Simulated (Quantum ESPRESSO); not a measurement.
# Bands by layer and vacuum level of monolayer GaS, strain +3 %, part 4 of 4

Aim: the bands that angle-resolved photoemission would see on monolayer GaS, strain +3 %, and the vacuum level.

Quantum ESPRESSO 7.5; DFT, PBEsol, plane waves, ultrasoft GBRV pseudopotentials, scalar-relativistic.

So far, gap on the k-mesh (eV): step 3 (relaxing the atoms) 1.81; step 4 (self-consistent run) 1.80.

### 6. Bands by layer

The bands are solved at chosen points on the fixed potential, and their plane-wave coefficients give each state's share by layer.

The input, bands.in:

```
&control
  calculation = 'bands'
  prefix = 'pes'
  outdir = './tmp'
  pseudo_dir = './pp'
  verbosity = 'high'
/
&system
  ibrav = 0
  nat = 4
  ntyp = 2
  ecutwfc = 40.0
  ecutrho = 200.0
  occupations = 'smearing'
  nbnd = 33
  smearing = 'fd'
  degauss = 0.00147
/
&electrons
  conv_thr = 2.4e-08
  mixing_beta = 0.3
  electron_maxstep = 120
  mixing_mode = 'local-TF'
  diago_full_acc = .true.
/
ATOMIC_SPECIES
S 32.0600 s_pbesol_v1.4.uspp.F.UPF
Ga 69.7230 ga_pbesol_v1.4.uspp.F.UPF
CELL_PARAMETERS angstrom
 3.692549880 0.000000000 0.000000000
 -1.846274940 3.197840510 0.000000000
 0.000000000 0.000000000 19.650000170
ATOMIC_POSITIONS crystal
S 0.666666670 0.333333330 0.613667010
Ga 0.333333330 0.666666670 0.561805800
Ga 0.333333330 0.666666670 0.438194200
S 0.666666670 0.333333330 0.386332990
K_POINTS crystal
48
 0.33333333 0.33333333 0.00000000 1
 0.31666667 0.31666667 0.00000000 1
 0.30000000 0.30000000 0.00000000 1
 0.28333333 0.28333333 0.00000000 1
 0.26666667 0.26666667 0.00000000 1
 0.25000000 0.25000000 0.00000000 1
 ! [... 40 more points ...]
 0.36666667 0.26666667 0.00000000 1
 0.35000000 0.30000000 0.00000000 1
```

Started as:

```console
$ OMP_NUM_THREADS=1 mpirun -n 4 pw.x -nk 4 -in bands.in > bands.out
```

The log of the run:

```text
[banner, memory and clock lines left out]
Program PWSCF v.7.5 starts

          URL

     Atomic positions and unit cell read from directory:
     ./tmp/pes.save/

     Message from routine setup:
     using ibrav=0 with symmetry is DISCOURAGED, use correct ibrav instead

     G-vector sticks info

     bravais-lattice index     =            0
     lattice parameter (alat)  =       6.9779  a.u.
     unit-cell volume          =    1565.8218 (a.u.)^3
     number of atoms/cell      =            4
     number of atomic types    =            2
     number of electrons       =        50.00
     number of Kohn-Sham states=           33
     kinetic-energy cutoff     =      40.0000  Ry
     charge density cutoff     =     200.0000  Ry
     Exchange-correlation= SLA  PW   PSX  PSC
                           (   1   4  10   8   0   0   0)

     celldm(1)=   6.977908  celldm(2)=   0.000000  celldm(3)=   0.000000
     celldm(4)=   0.000000  celldm(5)=   0.000000  celldm(6)=   0.000000

     crystal axes: (cart. coord. in units of alat)
               a(1) = (   1.000000   0.000000   0.000000 )
               a(2) = (  -0.500000   0.866025   0.000000 )
               a(3) = (   0.000000   0.000000   5.321526 )

     reciprocal axes: (cart. coord. in units 2 pi/alat)
               b(1) = (  1.000000  0.577351 -0.000000 )
               b(2) = (  0.000000  1.154701  0.000000 )
               b(3) = (  0.000000 -0.000000  0.187916 )

     PseudoPot. # 1 for S  read from file:
     ./pp/s_pbesol_v1.4.uspp.F.UPF
     Pseudo is Ultrasoft + core correction, Zval =  6.0
     Generated by new atomic code, or converted to UPF format
     Using radial grid of  907 points,  6 beta functions with:
                l(1) =   0
                l(2) =   0
                l(3) =   1
                l(4) =   1
                l(5) =   2
                l(6) =   2
     Q(r) pseudized with  8 coefficients,  rinner =    1.300   1.300   1.300
                                                       1.300   1.300

     PseudoPot. # 2 for Ga read from file:
     ./pp/ga_pbesol_v1.4.uspp.F.UPF
     Pseudo is Ultrasoft + core correction, Zval = 19.0
     Generated by new atomic code, or converted to UPF format
     Using radial grid of  871 points,  6 beta functions with:
                l(1) =   0
                l(2) =   0
                l(3) =   1
                l(4) =   1
                l(5) =   2
                l(6) =   2
     Q(r) pseudized with  8 coefficients,  rinner =    1.250   1.250   1.250
                                                       1.250   1.250

     atomic species   valence    mass     pseudopotential
     S                 6.00    32.06000     S ( 1.00)
     Ga               19.00    69.72300     Ga( 1.00)

     12 Sym. Ops. (no inversion) found

                                    s                        frac. trans.

      isym =  1     identity

 cryst.   s( 1) = (     1          0          0      )
                  (     0          1          0      )
                  (     0          0          1      )

 cart.    s( 1) = (  1.0000000 -0.0000000  0.0000000 )
                  (  0.0000000  1.0000000  0.0000000 )
                  (  0.0000000  0.0000000  1.0000000 )

      isym =  2     180 deg rotation - cart. axis [0,1,0]

 cryst.   s( 2) = (    -1          0          0      )
                  (     1          1          0      )
                  (     0          0         -1      )

 cart.    s( 2) = ( -1.0000000  0.0000000  0.0000000 )
                  (  0.0000000  1.0000000  0.0000000 )
                  (  0.0000000  0.0000000 -1.0000000 )

      isym =  3     120 deg rotation - cryst. axis [0,0,1]

 cryst.   s( 3) = (     0          1          0      )
                  (    -1         -1          0      )
                  (     0          0          1      )

 cart.    s( 3) = ( -0.5000000 -0.8660258  0.0000000 )
[...]
isym =  4     120 deg rotation - cryst. axis [0,0,-1]

 cryst.   s( 4) = (    -1         -1          0      )
[...]
cart.    s( 4) = ( -0.5000000  0.8660258  0.0000000 )
[...]
isym =  5     180 deg rotation - cryst. axis [1,-1,0]

 cryst.   s( 5) = (     0         -1          0      )
[...]
cart.    s( 5) = (  0.5000000 -0.8660258  0.0000000 )
[...]
isym =  6     180 deg rotation - cryst. axis [2,1,0]

 cryst.   s( 6) = (     1          1          0      )
[...]
cart.    s( 6) = (  0.5000000  0.8660258  0.0000000 )
[...]
isym =  7     inv. 180 deg rotation - cart. axis [0,0,1]

 cryst.   s( 7) = (     1          0          0      )
[...]
cart.    s( 7) = (  1.0000000 -0.0000000  0.0000000 )
[...]
isym =  8     inv. 180 deg rotation - cart. axis [1,0,0]

 cryst.   s( 8) = (    -1          0          0      )
[...]
cart.    s( 8) = ( -1.0000000  0.0000000  0.0000000 )
[...]
isym =  9     inv.  60 deg rotation - cryst. axis [0,0,1]

 cryst.   s( 9) = (    -1         -1          0      )
[...]
cart.    s( 9) = ( -0.5000000  0.8660258  0.0000000 )
[...]
isym = 10     inv.  60 deg rotation - cryst. axis [0,0,-1]

[...]
Crystallographic axes

     site n.     atom                  positions (cryst. coord.)
         1        S      tau(   1) = (  0.6666667  0.3333333  0.6136670  )
         2        Ga     tau(   2) = (  0.3333333  0.6666667  0.5618058  )
         3        Ga     tau(   3) = (  0.3333333  0.6666667  0.4381942  )
         4        S      tau(   4) = (  0.6666667  0.3333333  0.3863330  )

     number of k points=    48  Fermi-Dirac smearing, width (Ry)=  0.0015
                       cart. coord. in units 2pi/alat
        k(    1) = (   0.3333333   0.5773505   0.0000000), wk =   0.0416667
        k(    2) = (   0.3166667   0.5484830   0.0000000), wk =   0.0416667
        k(    3) = (   0.3000000   0.5196155   0.0000000), wk =   0.0416667
        k(    4) = (   0.2833333   0.4907480   0.0000000), wk =   0.0416667
        k(    5) = (   0.2666667   0.4618804   0.0000000), wk =   0.0416667
        k(    6) = (   0.2500000   0.4330129   0.0000000), wk =   0.0416667
        k(    7) = (   0.2333333   0.4041454   0.0000000), wk =   0.0416667
        k(    8) = (   0.2166667   0.3752779   0.0000000), wk =   0.0416667
        k(    9) = (   0.2000000   0.3464103   0.0000000), wk =   0.0416667
        k(   10) = (   0.1833333   0.3175428   0.0000000), wk =   0.0416667
[...]
cryst. coord.
[...]
k(   44) = (   0.4166667   0.1666667   0.0000000), wk =   0.0416667
        k(   45) = (   0.4000000   0.2000000   0.0000000), wk =   0.0416667
        k(   46) = (   0.3833333   0.2333333   0.0000000), wk =   0.0416667
        k(   47) = (   0.3666667   0.2666667   0.0000000), wk =   0.0416667
        k(   48) = (   0.3500000   0.3000000   0.0000000), wk =   0.0416667

     Dense  grid:    74771 G-vectors     FFT dimensions: (  32,  32, 180)

     Smooth grid:    53423 G-vectors     FFT dimensions: (  30,  30, 150)

     Dynamical RAM for                 wfc:       3.37 MB

     Dynamical RAM for     wfc (w. buffer):       3.37 MB

     Dynamical RAM for           str. fact:       2.28 MB

     Dynamical RAM for           local pot:       0.00 MB

     Dynamical RAM for          nlocal pot:       7.35 MB

     Dynamical RAM for                qrad:       2.27 MB

     Dynamical RAM for          rho,v,vnew:       7.64 MB

     Dynamical RAM for           G-vectors:       4.69 MB

     Dynamical RAM for          h,s,v(r/c):       0.20 MB

     Dynamical RAM for          <psi|beta>:       0.04 MB

     Dynamical RAM for                 psi:       6.74 MB

     Dynamical RAM for                hpsi:       6.74 MB

     Dynamical RAM for                spsi:       6.74 MB

     Dynamical RAM for      wfcinit/wfcrot:       6.76 MB

     Dynamical RAM for           addusdens:      54.48 MB

     The potential is recalculated from file :
     ./tmp/pes.save/charge-density

     negative rho (up, down):  3.383E-04 0.000E+00
     Starting wfcs are   32 randomized atomic wfcs +    1 random wfcs

     Band Structure Calculation
     Davidson diagonalization with overlap

     Computing kpt #:     1  of    12 on this pool

     Computing kpt #:     2  of    12 on this pool

     Computing kpt #:     3  of    12 on this pool

     Computing kpt #:     4  of    12 on this pool

     Computing kpt #:     5  of    12 on this pool

     Computing kpt #:     6  of    12 on this pool

     Computing kpt #:     7  of    12 on this pool

     Computing kpt #:     8  of    12 on this pool

     Computing kpt #:     9  of    12 on this pool

     Computing kpt #:    10  of    12 on this pool

     Computing kpt #:    11  of    12 on this pool

     Computing kpt #:    12  of    12 on this pool

     ethr =  4.80E-11,  avg # of iterations = 57.1

     End of band structure calculation

          k = 0.3333 0.5774 0.0000 (  6717 PWs)   bands (ev):

   -95.0509 -95.0509 -95.0498 -95.0498 -95.0198 -95.0034 -15.9613 -15.8920
   -15.8017 -15.7258 -15.6466 -15.6134 -15.6029 -15.5114 -15.5072 -15.3674
   -13.0540 -12.9425  -8.3084  -7.3255  -5.7772  -5.3491  -3.7630  -3.0559
    -2.9020   1.2682   2.3389   3.5284   4.4629   5.1592   6.0124   6.7841
     7.0507

          k = 0.3167 0.5485 0.0000 (  6719 PWs)   bands (ev):

   -95.0510 -95.0509 -95.0498 -95.0498 -95.0198 -95.0033 -15.9611 -15.8916
   -15.8017 -15.7256 -15.6470 -15.6131 -15.6029 -15.5129 -15.5058 -15.3676
   -13.0634 -12.9506  -8.3055  -7.3234  -5.7495  -5.3206  -3.7951  -3.0619
    -2.8748   1.2861   2.3287   3.5160   4.4694   5.0941   5.9688   6.7771
     6.9024

          k = 0.3000 0.5196 0.0000 (  6717 PWs)   bands (ev):

   -95.0510 -95.0509 -95.0498 -95.0498 -95.0198 -95.0033 -15.9605 -15.8905
   -15.8018 -15.7248 -15.6481 -15.6122 -15.6031 -15.5153 -15.5034 -15.3683
[...]
6.7268

          k = 0.2833 0.4907 0.0000 (  6701 PWs)   bands (ev):

[...]
6.6216

          k = 0.2667 0.4619 0.0000 (  6725 PWs)   bands (ev):

[...]
6.4602

          k = 0.2500 0.4330 0.0000 (  6719 PWs)   bands (ev):

[...]
6.2643

          k = 0.2333 0.4041 0.0000 (  6719 PWs)   bands (ev):

[...]
6.2756

          k = 0.2167 0.3753 0.0000 (  6713 PWs)   bands (ev):

[...]
6.3502

          k = 0.2000 0.3464 0.0000 (  6723 PWs)   bands (ev):

[...]
6.1725

          k = 0.1833 0.3175 0.0000 (  6697 PWs)   bands (ev):

[...]
5.9100

[...]
k = 0.4167 0.4330 0.0000 (  6715 PWs)   bands (ev):

[...]
7.4806

          k = 0.4000 0.4619 0.0000 (  6705 PWs)   bands (ev):

[...]
7.3442

          k = 0.3833 0.4907 0.0000 (  6713 PWs)   bands (ev):

[...]
7.1826

          k = 0.3667 0.5196 0.0000 (  6719 PWs)   bands (ev):

[...]
-2.8356   1.3304   2.2765   3.4855   4.4488   4.8373   5.7174   6.8676
     7.0414

          k = 0.3500 0.5485 0.0000 (  6717 PWs)   bands (ev):

   -95.0509 -95.0509 -95.0498 -95.0498 -95.0199 -95.0033 -15.9612 -15.8917
   -15.8017 -15.7256 -15.6471 -15.6130 -15.6028 -15.5130 -15.5057 -15.3676
   -13.0622 -12.9496  -8.3084  -7.3269  -5.7483  -5.3185  -3.7899  -3.0612
    -2.8810   1.2853   2.3249   3.5170   4.4663   5.0755   5.9310   6.8045
     6.9968

     XML data file, pseudopotentials, collected wavefunctions

                                        0.00s GPU  (     751 calls)
```

Elapsed: 72 s, on 4 MPI ranks of Intel Xeon at 2.70GHz, shared host; 4.7 min of CPU time.

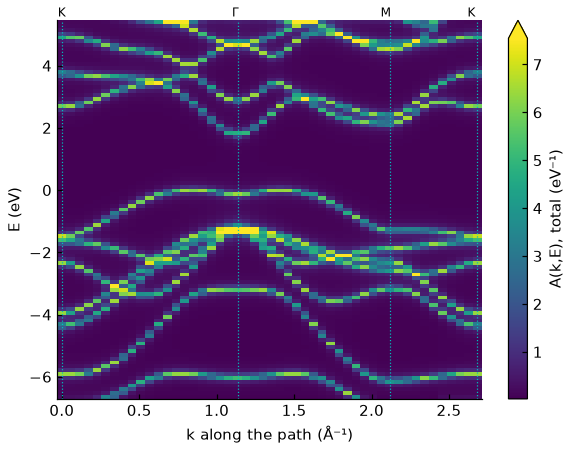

A(k,E), total over k along the path and E. Zero: valence-band maximum.

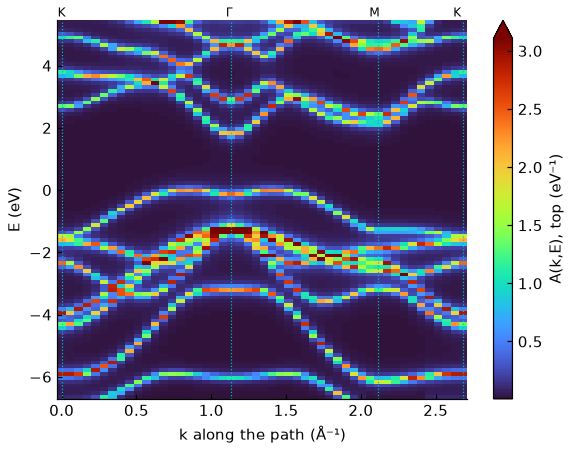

A(k,E), top over k along the path and E. Zero: valence-band maximum.

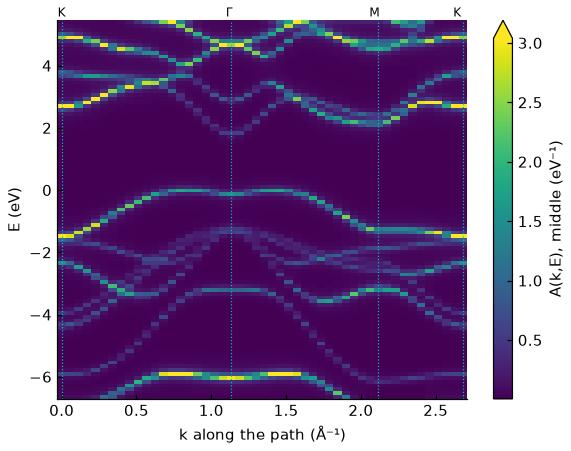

A(k,E), middle over k along the path and E. Zero: valence-band maximum.

Peaks of A(k,E) at the labelled points: for each region the eleven nearest the zero at most, each over 6 % of that point's highest, and the highest may be left out; weight and spread sum the levels within three half widths or 0.3 eV, so near peaks share levels. Peaks of the spectral function, the first 40 of 81 rows:

```
point  weight on  E (eV)  A (1/eV)  weight near the peak  rms spread of levels (eV)
    K      total   -5.91     6.341                     1                          0
    K      total   -4.37     6.437                     1                          0
    K      total   -3.93     6.294                     1                          0
    K      total   -2.35     6.421                     1                          0
    K      total   -1.65     6.922                     2                      0.077
    K      total   -1.49     6.991                     2                      0.077
    K      total    2.67      6.19                     1                          0
    K      total    3.75     6.399                     1                          0
    K      total    4.93     6.198                     1                          0
    K        top   -5.91      2.86                 0.451                          0
    K        top   -4.37     2.702                 0.419                          0
    K        top   -3.93      2.89                  0.46                          0
    K        top   -2.35      2.45                 0.382                          0
    K        top   -1.65     2.943                 0.673                      0.073
    K        top   -1.49     1.741                 0.673                      0.073
    K        top    2.67     1.351                 0.218                          0
    K        top    3.75     2.272                 0.356                          0
    K        top    4.93     1.341                 0.215                          0
    K     middle   -5.91     0.622                 0.097                          0
    K     middle   -4.37     1.033                 0.161                          0
    K     middle   -3.93     0.513                  0.08                          0
    K     middle   -2.35      1.52                 0.237                          0
    K     middle   -1.63     1.066                 0.653                      0.058
    K     middle   -1.49     3.508                 0.653                      0.058
    K     middle    2.67     3.488                 0.564                          0
    K     middle    3.75     1.854                 0.289                          0
    K     middle    4.93     3.516                 0.569                          0
    Γ      total   -6.01      6.37                     1                          0
    Γ      total   -3.19     6.357                     1                          0
    Γ      total   -1.33     14.55                     4                      0.061
    Γ      total   -1.21     14.64                     4                      0.061
    Γ      total   -0.13     6.376                     1                          0
    Γ      total    1.81     6.252                     1                          0
    Γ      total    2.89     6.296                     1                          0
    Γ      total    4.71     12.68                     2                          0
    Γ        top   -6.01      1.34                  0.21                          0
    Γ        top   -3.19     2.603                 0.409                          0
    Γ        top   -1.33     6.878                 1.907                      0.061
    Γ        top   -1.21     7.037                 1.907                      0.061
    Γ        top   -0.13      2.42                 0.379                          0
```

States with weight above 0.08 nearest the zero at K of the zone, within the window kept, -7.0 to 5.5 eV (levels that the program groups as degenerate share a row):

```
E (eV)  weight, total  weight, top  weight, middle
 -6.90           1.00         0.34            0.32
 -5.92           1.00         0.45            0.10
 -4.37           1.00         0.42            0.16
 -3.94           1.00         0.46            0.08
 -2.35           1.00         0.38            0.24
 -1.65           1.00         0.44            0.11
 -1.49           1.00         0.23            0.54
  2.68           1.00         0.22            0.56
  3.75           1.00         0.36            0.29
  4.94           1.00         0.21            0.57
```

States with weight above 0.08 nearest the zero at Γ of the zone, within the window kept, -7.0 to 5.5 eV (levels that the program groups as degenerate share a row):

```csv
E (eV),"weight, total","weight, top","weight, middle"
-6.01,1.00,0.21,0.58
-3.19,1.00,0.41,0.18
-1.33,2.00,0.94,0.11
-1.21,2.00,0.96,0.07
-0.14,1.00,0.38,0.24
1.80,1.00,0.44,0.12
2.88,1.00,0.43,0.14
4.71,2.00,0.63,0.73
```

States with weight above 0.08 nearest the zero at M of the zone, within the window kept, -7.0 to 5.5 eV (levels that the program groups as degenerate share a row):

| E (eV) | weight, total | weight, top | weight, middle |
| --- | --- | --- | --- |
| -6.12 | 1.00 | 0.45 | 0.10 |
| -3.17 | 1.00 | 0.31 | 0.37 |
| -2.55 | 1.00 | 0.45 | 0.10 |
| -2.30 | 1.00 | 0.47 | 0.06 |
| -1.88 | 1.00 | 0.44 | 0.13 |
| -1.29 | 1.00 | 0.28 | 0.43 |
| 2.13 | 1.00 | 0.32 | 0.35 |
| 2.39 | 1.00 | 0.42 | 0.16 |
| 4.53 | 1.00 | 0.36 | 0.28 |
| 4.72 | 1.00 | 0.34 | 0.33 |

### 7. Outcome

| Quantity | Value |
| --- | --- |
| ionisation potential | 6.06 eV |
| electron affinity (Kohn–Sham) | 4.26 eV |

The valence top of monolayer GaS, strain +3 % lies 6.06 eV below the vacuum and the lowest empty level 4.26 eV. The gap on the path is indirect, from a point between K and Γ to Γ. The scalar-relativistic gap is 0.33 eV wider than in the crystal as given, the usual direction, since the bands that disperse along the stacking narrow in few sheets; relaxation of the sheet may add to it. The strain counts from the parent's lattice, not from this functional's own. The affinity uses the Kohn–Sham gap, which is too small, so the true affinity is lower and the true ionisation potential usually higher.

[Logs are printed without paths, hosts, clocks, repeated set-up lines and the standing remarks that a program may print on its own settings, such as how far it seeks lower states.]

[Hosts, paths, dates, database ids (printed as entryN), source tags and the programs' standing remarks are cut or masked in the printed files.]

[Maps of the electrostatic potential energy from the unnamed code leave out the sawtooth potential of an applied field or a dipole correction, so their vacuum need not be flat; work functions include it.]
